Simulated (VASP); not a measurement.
```cif
data_structure
_symmetry_space_group_name_H-M 'P 1'
_symmetry_Int_Tables_number 1
_cell_length_a 7.2798
_cell_length_b 7.2798
_cell_length_c 7.2798
_cell_angle_alpha 90.000
_cell_angle_beta 90.000
_cell_angle_gamma 90.000
_cell_volume 385.79
loop_
_atom_site_label
_atom_site_type_symbol
_atom_site_fract_x
_atom_site_fract_y
_atom_site_fract_z
_atom_site_occupancy
Rb1 Rb 0.00000 0.00000 0.00000 1
Rb2 Rb 0.50000 0.50000 0.00000 1
Rb3 Rb 0.50000 0.00000 0.50000 1
Rb4 Rb 0.00000 0.50000 0.50000 1
```

Space group Fm-3m; a structure from a database of computed crystals, not necessarily the ambient phase.

Level of theory: VASP Kohn-Sham DFT of a periodic cell, PBE, VASP PAW PBE potentials, recommended in VASP 6.6.1.

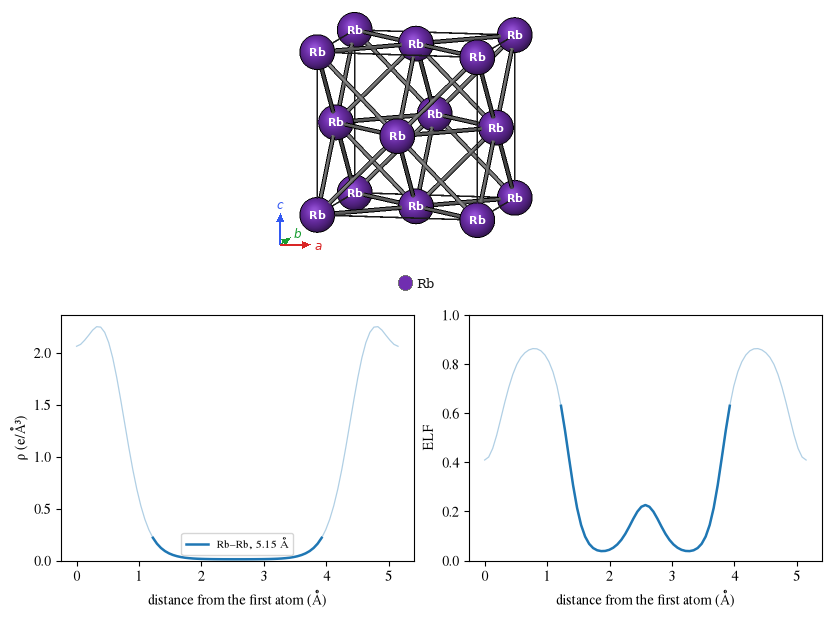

Rb. Valence electron density and electron localisation function along straight lines between neighbouring atoms. Thin, pale parts lie inside the atomic spheres. The structure is drawn too.

Core electrons are frozen (PAW), and the valence fields are smoothed inside the atomic spheres.

What can be read from the curves?

Rb–Rb (5.15 Å): ρ is about 0.01 e/Å³ halfway; the ELF is about 0.25 at the midpoint; no shared electron pair shows on this line.

Time and hardware: the PBE single point behind this took 21 s of wall time on one MPI rank of Intel Xeon Platinum 8488C (Sapphire Rapids). The command was `mpirun -np 1 vasp_std > vasp.out`. The host was shared, so the time is rough.
